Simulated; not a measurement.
## Single-point calculation, with input and output: C2H5BS

- system: C2H5BS
- method: RKS PBE-D4/def2-TZVPP

The geometry comes from this level: PBE0-D4/def2-TZVP.

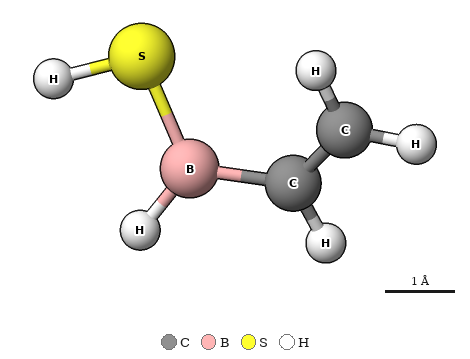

Figure 1. The structure (ball-and-stick view, seen at a tilt). Bond lengths as drawn: B–C 1.54 Å, B–H 1.19 Å, B–S 1.79 Å, C–C 1.34 Å, C–H 1.09 Å and H–S 1.34 Å.

Input:
```yaml
crystal:
  periodic: [false, false, false]
  atoms:
    - {symbol: C, position_ang: [0.094738, 1.062671, 0.080626]}
    - {symbol: C, position_ang: [0.676706, -0.119859, -0.132194]}
    - {symbol: B, position_ang: [-0.036931, -1.481086, 0.018764]}
    - {symbol: S, position_ang: [-1.808567, -1.577218, -0.188297]}
    - {symbol: H, position_ang: [0.640101, 1.999048, 0.011114]}
    - {symbol: H, position_ang: [-0.953815, 1.138153, 0.355849]}
    - {symbol: H, position_ang: [-1.961288, -2.873772, 0.122192]}
    - {symbol: H, position_ang: [1.739934, -0.119562, -0.368239]}
    - {symbol: H, position_ang: [0.563114, -2.483896, 0.263143]}
basis:
  gaussian: {orbitals: def2-TZVPP}
hamiltonian: {xc: pbe, dispersion: d4}
```

Machine: 2 threads of AMD EPYC, 23 GiB of memory available, shared host.

Launched with:
```bash
dft run in.yaml --threads 2 --pin off --events-out ev --progress --plain --max-ram 4352MiB
```

What the program printed:
```
Functional definition: PBE
  name "PBE"
  cite "Perdew, Burke & Ernzerhof, Phys. Rev. Lett. 77, 3865 (1996) doi:10.1103/PhysRevLett.77.3865"
  parent pbe
  parameter kappa = 0.804
  parameter beta = 0.06672455060314922
  exchange = pbe_x(kappa = kappa, mu = beta*pi^2/3)
  correlation = pbe_c(beta = beta)
1108 factors; their error is unknown
mean field evaluation 1: about -13646.9310 eV, gradient 6.9e1 eV
mean field evaluation 2: about -13562.2231 eV, gradient 1.5e2 eV
mean field evaluation 4: about -13659.1050 eV, gradient 1.6e1 eV
mean field evaluation 8: about -13659.7610 eV, gradient 2.5e-1 eV
mean field evaluation 16: about -13659.7416 eV, gradient 4.0e-4 eV
mean field -13659.74162545 eV, -501.9862458300 hartree, gradient 4.9e-5 eV, S^2 0.000000; 0 other end points of the search recorded, 0 dependent functions left out
reference -13659.74166531 eV, -501.9862472947 hartree; 19, 19 occupied and 186, 186 virtual orbitals, 1108 factors
Total energy: -13659.91589370 eV, -501.9926500699 hartree
```

Summary:

```csv
quantity,value
outcome,converged
total energy,−13659.9159 eV
mean-field energy,−13659.7417 eV
dispersion energy,−0.1742 eV
SCF solution under orbital rotations,stable
wall time,2 s (CPU time 3.7 s)
peak memory,0.23 GiB
```
